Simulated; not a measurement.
# Ti₃GeC₂: single-point calculation

- system: Ti₃GeC₂ (12 atoms in the cell)
- method: DFT, PBE, plane waves, PAW, no spin polarisation

The structure derives from a Materials Project entry. Figures and captions count atoms from 1; the log counts them from 0 in places.

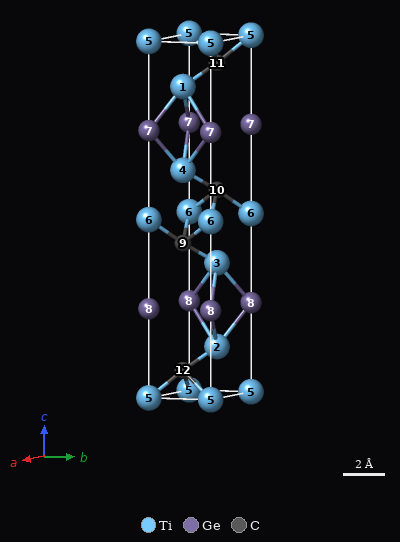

The input geometry (ball-and-stick view of the cell of the calculation, seen at an oblique angle; atoms are numbered from 1 in the order of the input).

Input:
```yaml
crystal:
  lattice:
    - [3.0983432478, 0.0, 0.0]
    - [-1.5491716239, 2.6832439623, 0.0]
    - [0.0, 0.0, 17.8741112294]
  atoms:
    - { symbol: Ti, position: [0.6666666667, 0.3333333333, 0.8674258737] }
    - { symbol: Ti, position: [0.3333333333, 0.6666666667, 0.1325741263] }
    - { symbol: Ti, position: [0.3333333333, 0.6666666667, 0.3674258737] }
    - { symbol: Ti, position: [0.6666666667, 0.3333333333, 0.6325741263] }
    - { symbol: Ti, position: [0.0, 0.0, 0.0] }
    - { symbol: Ti, position: [0.0, 0.0, 0.5] }
    - { symbol: Ge, position: [0.0, 0.0, 0.75] }
    - { symbol: Ge, position: [0.0, 0.0, 0.25] }
    - { symbol: C, position: [0.6666666667, 0.3333333333, 0.42833073] }
    - { symbol: C, position: [0.3333333333, 0.6666666667, 0.57166927] }
    - { symbol: C, position: [0.3333333333, 0.6666666667, 0.92833073] }
    - { symbol: C, position: [0.6666666667, 0.3333333333, 0.07166927] }
basis:
  ecutwfc: 420
kpoints:
  mp_grid: { grid: [6, 6, 1] }
  band_path:
    path:
      - [[0.0, 0.0, 0.0], [0.5, 0.0, 0.0], [0.33333333, 0.33333333, 0.0], [0.0, 0.0, 0.0], [0.0, 0.0, 0.5], [0.5, 0.0, 0.5], [0.33333333, 0.33333333, 0.5], [0.0, 0.0, 0.5]]
      - [[0.5, 0.0, 0.5], [0.5, 0.0, 0.0]]
      - [[0.33333333, 0.33333333, 0.5], [0.33333333, 0.33333333, 0.0]]
    npoints: 10
hamiltonian:
  xc: pbe
scf:
  occupations: { method: fermi_dirac, width: 0.15 }
  n_extra_bands: 30
output:
  forces: true
  stress: true
  eigenvalues: true
  populations: true
  dos: { projected: true, de: 0.02, nscf_kmesh: { grid: [9, 9, 2] } }
  bader: false
```

Command:
```bash
dft run input.yaml --threads 1 --pin off --max-ram 2560MiB --backend cpu --events-out ev --progress --plain --runs-dir out
```

Log:
```
scf.n_extra_bands = 30 over 58 filled bands (N_el = 116.0): the run solves 88 bands
Engine: dft, x86_64-unknown-linux-gnu
Pseudopotentials: kind: paw
Pseudopotential: Ti, paw, valence charge 12, recommended cutoff 420 eV (normal), Ti.paw
Pseudopotential: Ge, paw, valence charge 14, recommended cutoff 420 eV (normal), Ge.paw
Pseudopotential: C, paw, valence charge 4, recommended cutoff 420 eV (normal), C.paw
Functional definition: PBE
  parameter kappa = 0.804
  parameter beta = 0.06672455060314922
  exchange = pbe_x(kappa = kappa, mu = beta*pi^2/3)
  correlation = pbe_c(beta = beta)
Crystal: 12 atoms, lattice volume = 148.598 Å³
Basis set: ecut = 420 eV, 2879 PW (Γ), exchange–correlation on 48×48×240 points (8 copies of the dense FFT grid, shifted against one another)
Bands: 88, of which v1, the nominal top of the filled ones, is band 58 counted from 1 (57 counted from 0)
Symmetry: 24 space group operations
Space group: P63/mmc (ITA 194), of the structure as read, at distance tolerance 5.3e-5 Å
k-points: 7 of 36
Non-local potential: Ti, projectors of the file, l = 0: 3, l = 1: 2, l = 2: 3, l = 3: 1
Non-local potential: Ge, projectors of the file, l = 0: 2, l = 1: 2, l = 2: 3, l = 3: 1
Non-local potential: C, projectors of the file, l = 0: 2, l = 1: 2, l = 2: 1
PAW form: soft (Blöchl's): semilocal exchange-correlation on the pseudo side does not see the compensation charge
PAW one-centre angular grid: Ti, 590 points (default); XC on 64 Gauss nodes
PAW one-centre angular grid: Ge, 590 points (default); XC on 64 Gauss nodes
PAW one-centre angular grid: C, 110 points (default); XC on 64 Gauss nodes
Initial density: superposition of atomic densities (neutral atoms: chi_scale 0, normalization atom), corrected by the library's trained network
Initial wavefunctions: pseudopotential atomic-orbital guess
Functional: x = pbe(κ = 0.804, μ = 0.2195149727645171), c = pbe(β = 0.06672455060314922)
SCF iter   1: F=—  HF=-24602.130969 eV  |F-HF|=—  |Δ(HF+E_count)|=         —  Δρ=3.59e-3  dr2=1.18e-1  ethr=1.77e-3  ⟨swp⟩=5.0  Hψ=2293  notcnv=0  defer=5
preconditioner: auto → Kerker (q_TF=auto, 2.618 Å⁻¹)  [metal: Δε(μ)=0.235 eV  Ē_g=13.705 eV  σ=0.150 eV  W_gap=0.37  n_scr=56 (ndim 8)  ℏωp=25.1 eV  f_vac=0.000  D(μ)=4.00/eV (n_scr^D=12)]
SCF iter   2: F=—  HF=-24602.123746 eV  |F-HF|=—  |Δ(HF+E_count)|=   7.22e-3  Δρ=2.17e-3  dr2=5.90e-2  ethr=1.02e-4  ⟨swp⟩=1.0  Hψ=714  notcnv=0  defer=5
SCF iter   3: F=—  HF=-24602.117661 eV  |F-HF|=—  |Δ(HF+E_count)|=   6.09e-3  Δρ=5.07e-4  dr2=2.34e-3  ethr=5.09e-5  ⟨swp⟩=1.7  Hψ=597  notcnv=0  defer=5
SCF iter   4: F=—  HF=-24602.117363 eV  |F-HF|=—  |Δ(HF+E_count)|=   2.98e-4  Δρ=2.22e-4  dr2=1.73e-4  ethr=2.02e-6  ⟨swp⟩=2.0  Hψ=773  notcnv=0  defer=5
SCF iter   5: F=—  HF=-24602.117324 eV  |F-HF|=—  |Δ(HF+E_count)|=   3.87e-5  Δρ=9.38e-5  dr2=2.58e-5  ethr=1.49e-7  ⟨swp⟩=2.0  Hψ=753  notcnv=0  defer=5
SCF iter   6: F=—  HF=-24602.117559 eV  |F-HF|=—  |Δ(HF+E_count)|=   2.35e-4  Δρ=2.35e-5  dr2=9.14e-7  ethr=2.23e-8  ⟨swp⟩=2.3  Hψ=728  notcnv=0  defer=5
SCF iter   7: F=-24602.117559 eV  HF=-24602.117559 eV  |F-HF|=2.62e-8  |Δ(HF+E_count)|=   6.82e-8  Δρ=4.20e-6  dr2=5.06e-8  ethr=8.62e-11  ⟨swp⟩=8.3  Hψ=2307  notcnv=0
SCF 1 converged in 7 iterations: F = -24602.117559 eV  dr2 = 5.06e-8
  greatest PAW one-centre occupation: 0.999 electrons in one spin orbital (limit 2), on the Ti atom at site 5 (counted from 0), in its partial waves of l = 0
```

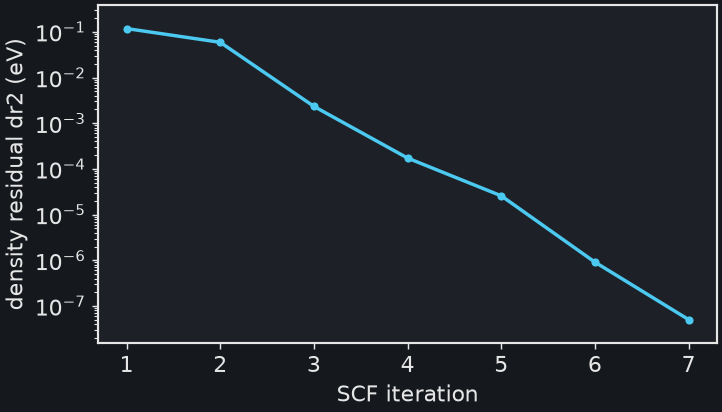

Convergence of the self-consistent field: density residual dr2 against the SCF iteration. The residual falls at every step.

```
NSCF: frozen V_eff on 93 k-points
NSCF: frozen V_eff on 24 k-points
SCF converged after 7 iterations
Free energy (F): -24602.117559 eV
Harris-Foulkes:  -24602.117559 eV  (|F-HF|=2.62e-8)
Internal energy: -24601.821442 eV  (E = F + TS)
E sigma→0 (E₀):  -24601.969501 eV
Entropy (-TS):   -0.296117 eV (-24.676 meV/atom)
Fermi energy:    14.168873 eV
--- Per-component energies (eV) ---
  E_band       = -928.576140
  E_kinetic    = 2221.702548
  E_local      = -8871.194266  (includes V_loc(G=0)·N_el)
  E_nonlocal   = 979.437455
  E_hartree    = 3760.720474
  E_xc         = -938.747224
  E_vxc        = -1113.573368  (∫ρ·V_xc dr)
  E_paw        = -10714.897440  (= ΣΔE_a)
  E_vpaw       = -1666.386567  (= ΣTr[D̂ρ^β])
  E_aug_tail   = 0.001688  (compensation charges beyond the density's cutoff)
  E_ewald      = -11038.844679
  E_smearing   = -0.296117  (= −TS)
  E_closure    = 0.000000  (closes the sum)
  Σ components = -24602.117559   (vs F -24602.117559, Δ=0.00e0)
--- Forces (eV/Å), atoms counted from 1 ---
  atom   1  Ti     0.00000000     0.00000000    -0.00006485
  atom   2  Ti    -0.00000000     0.00000000     0.00006485
  atom   3  Ti    -0.00000000     0.00000000    -0.00006485
  atom   4  Ti     0.00000000     0.00000000     0.00006485
  atom   5  Ti    -0.00000000     0.00000000    -0.00000000
  atom   6  Ti    -0.00000000    -0.00000000     0.00000000
  atom   7  Ge    -0.00000000     0.00000000     0.00000000
  atom   8  Ge     0.00000000    -0.00000000     0.00000000
  atom   9  C      0.00000000    -0.00000000     0.00054866
  atom  10  C     -0.00000000     0.00000000    -0.00054866
  atom  11  C      0.00000000     0.00000000     0.00054866
  atom  12  C     -0.00000000    -0.00000000    -0.00054866
  max |Σ_I F_I| component: 2.13e-16 eV/Å
--- Stress (GPa, compression-positive) ---
        0.000874       0.000000      -0.000000
        0.000000       0.000874      -0.000000
       -0.000000      -0.000000      -0.000165
  P = ⅓ Tr σ = 0.0005 GPa (0.005 kbar)
--- Band table (eV; the first three rows and the last of 7) ---
  k-point 0: bands = ["-42.6169", "-42.6167", "-42.6010", "-42.6008", "-42.5148", "-42.5147", "-19.1304", "-19.1259", "-18.9544", "-18.9464", "-18.7254", "-18.7254", "-18.7253", "-18.7253", "-18.7179", "-18.7179", "-18.7177", "-18.7177", "-18.6871", "-18.6837", "-18.6247", "-18.6247", "-18.6247", "-18.6247", "-10.2229", "-10.2229", "-10.2229", "-10.2229", "-10.0984", "-10.0984", "-10.0984", "-10.0984", "-10.0979", "-10.0979", "1.9924", "2.2332", "2.6710", "3.4370", "3.6605", "4.3214", "8.2241", "8.9208", "9.9911", "11.2760", "11.2760", "11.2921", "11.2921", "11.4819", "11.6801", "12.4556", "12.4556", "12.5009", "12.5009", "12.8116", "14.6239", "14.6572", "14.6572", "14.6787", "14.6787", "14.7902", "15.5397", "15.5397", "15.6378", "15.6378", "15.6795", "15.6795", "15.7075", "15.7075", "16.6643", "16.6643", "16.7140", "16.7140", "17.2407", "17.3967", "17.8368", "17.9143", "18.4273", "18.4273", "18.8891", "18.8891", "20.2794", "20.2794", "20.4044", "20.6713", "21.0954", "21.0954", "21.7235", "21.7235"]
  k-point 1: bands = ["-42.6034", "-42.6032", "-42.5905", "-42.5903", "-42.5074", "-42.5074", "-19.0982", "-19.0946", "-18.9573", "-18.9509", "-18.8179", "-18.8161", "-18.8055", "-18.8047", "-18.7516", "-18.7516", "-18.7369", "-18.7368", "-18.6900", "-18.6893", "-18.6787", "-18.6769", "-18.6364", "-18.6364", "-10.2257", "-10.2257", "-10.2065", "-10.2065", "-10.1065", "-10.1065", "-10.1004", "-10.1004", "-10.0876", "-10.0876", "2.4960", "2.6752", "3.1755", "3.8607", "3.8698", "4.4460", "8.8159", "9.3988", "9.7837", "10.7283", "10.9155", "11.4253", "11.4377", "11.5073", "11.5602", "11.7822", "12.3133", "12.3670", "12.3953", "12.7085", "13.8690", "13.9875", "14.2458", "14.3969", "14.8841", "14.9988", "15.0115", "15.1691", "15.3183", "15.5582", "15.6481", "15.8247", "15.9205", "16.0002", "16.6899", "16.7529", "16.8302", "16.8432", "17.1729", "17.7829", "18.1375", "18.3926", "18.4050", "18.5486", "18.6099", "19.0614", "19.1254", "19.3691", "19.7995", "20.4526", "20.6582", "20.8433", "20.9443", "21.2016"]
  k-point 2: bands = ["-42.5755", "-42.5754", "-42.5695", "-42.5693", "-42.4933", "-42.4933", "-19.0641", "-19.0633", "-19.0199", "-19.0170", "-18.9687", "-18.9676", "-18.9191", "-18.9147", "-18.8016", "-18.8016", "-18.7834", "-18.7813", "-18.7749", "-18.7748", "-18.6977", "-18.6967", "-18.6619", "-18.6619", "-10.2332", "-10.2332", "-10.1736", "-10.1736", "-10.1225", "-10.1225", "-10.1043", "-10.1043", "-10.0657", "-10.0657", "3.6150", "3.6553", "4.1230", "4.2065", "5.1516", "5.2149", "9.3200", "9.5940", "9.9836", "10.3627", "10.4050", "10.8118", "11.4001", "11.4264", "11.4332", "11.4497", "11.8346", "12.0305", "12.0409", "12.2767", "12.3050", "12.3173", "12.9945", "12.9981", "15.2466", "15.3388", "15.5989", "15.6246", "15.6589", "15.9022", "16.1023", "16.1682", "16.1845", "16.4043", "16.5057", "16.6554", "16.7173", "16.9823", "17.0027", "17.1603", "17.7649", "17.8160", "18.1165", "18.3297", "18.6740", "18.7730", "18.8900", "19.1039", "19.7173", "19.9247", "20.3069", "20.4081", "20.5841", "21.3888"]
  k-point 6: bands = ["-42.5537", "-42.5537", "-42.5536", "-42.5536", "-42.4835", "-42.4835", "-19.0149", "-19.0138", "-19.0088", "-19.0088", "-19.0082", "-19.0082", "-18.9343", "-18.9328", "-18.9311", "-18.9311", "-18.9295", "-18.9295", "-18.7689", "-18.7689", "-18.7676", "-18.7676", "-18.7142", "-18.7137", "-10.1928", "-10.1928", "-10.1908", "-10.1908", "-10.1220", "-10.1220", "-10.1195", "-10.1195", "-10.0543", "-10.0543", "4.4678", "4.4678", "4.4680", "4.4680", "7.4076", "7.4090", "9.6811", "9.6906", "10.1053", "10.1053", "10.3771", "10.3771", "10.5859", "10.5859", "10.7967", "10.8162", "11.4656", "11.4656", "11.4924", "11.4924", "11.9445", "11.9445", "12.0987", "12.1302", "14.3409", "14.3409", "15.1671", "15.3797", "16.0063", "16.0063", "16.1004", "16.1004", "16.3144", "16.8415", "16.8466", "16.8466", "16.8757", "17.0358", "17.0358", "17.0683", "17.7393", "17.7393", "18.2031", "18.5623", "18.7708", "18.7708", "19.0772", "19.0772", "19.5401", "19.5401", "19.8520", "19.8520", "20.2295", "20.7492"]
--- Löwdin populations: 12 sites ---
  site symbol       q [e]
     0     Ti     11.2918
     1     Ti     11.2918
     2     Ti     11.2918
     3     Ti     11.2918
     4     Ti     11.1884
     5     Ti     11.1884
     6     Ge     14.4117
     7     Ge     14.4117
     8      C      4.8088
     9      C      4.8088
    10      C      4.8088
    11      C      4.8088
  spilling = 0.003424 (of n_electrons = 116.000000)
```

Summary:

| quantity | value |
| --- | --- |
| outcome | converged |
| space group (tolerance 0.01 Å) | P6₃/mmc (194) |
| electrons treated | 116 |
| free energy | −24602.1176 eV |
| Fermi energy | 14.169 eV |
| gap on the k-point mesh | none (metallic) |
| pressure | 0.00 GPa |
| largest force (length of the vector) | 0.001 eV/Å |
| hardware | 1 thread of AMD EPYC (Zen 3), 189 GiB of memory available, shared host |
| wall time | 1.9 min |
| peak memory | 0.83 GiB |

Remarks:

These settings are looser than, or depart from, a standard set-up, so the numbers are not reference values for this system. Results for this metal are sensitive to the k-point mesh.
